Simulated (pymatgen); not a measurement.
# Indexing a cubic powder pattern

The plot shows the powder lines of a cubic crystal, for Cu Kα₁ radiation (1.5406 Å). The first six lines stand at 2θ = 29.94°, 33.58°, 36.89°, 42.86°, 45.60° and 50.74°. What is the lattice, and how long is the edge of its cell?

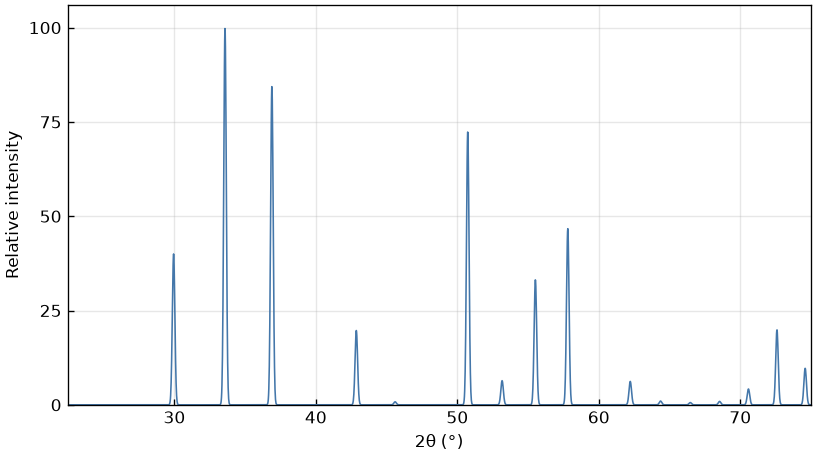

## Solution

For a cubic cell sin² θ = λ²(h² + k² + l²)/(4a²), so the values of sin² θ stand to each other as sums of three squares. Divided by the first they become whole only when multiplied by 4:

| 2θ (°) | sin² θ | ratio to the first | × 4 | hkl | a (Å) |
| --- | --- | --- | --- | --- | --- |
| 29.94 | 0.06673 | 1.000 | 4 | 200 | 5.964 |
| 33.58 | 0.08344 | 1.251 | 5 | 210 | 5.963 |
| 36.89 | 0.10011 | 1.500 | 6 | 211 | 5.963 |
| 42.86 | 0.13349 | 2.001 | 8 | 220 | 5.963 |
| 45.60 | 0.15017 | 2.251 | 9 | 221 | 5.963 |
| 50.74 | 0.18358 | 2.751 | 11 | 311 | 5.963 |

The sums are 4, 5, 6, 8, 9, 11. Lines such as (210), which mixes even and odd indices and has an odd sum, rule out both face and body centring, so the lattice is primitive. Each line then gives a = λ√(h² + k² + l²)/(2 sin θ); the mean is 5.963 Å. The lines were computed for NiSe₂ (space group Pa3̄) with a = 5.963 Å. Lines under 0.5 % of the strongest are left out.

The run (pymatgen, X-ray powder pattern, NiSe2) took 1.4 s on 1 thread of Arm Neoverse V1, shared host.
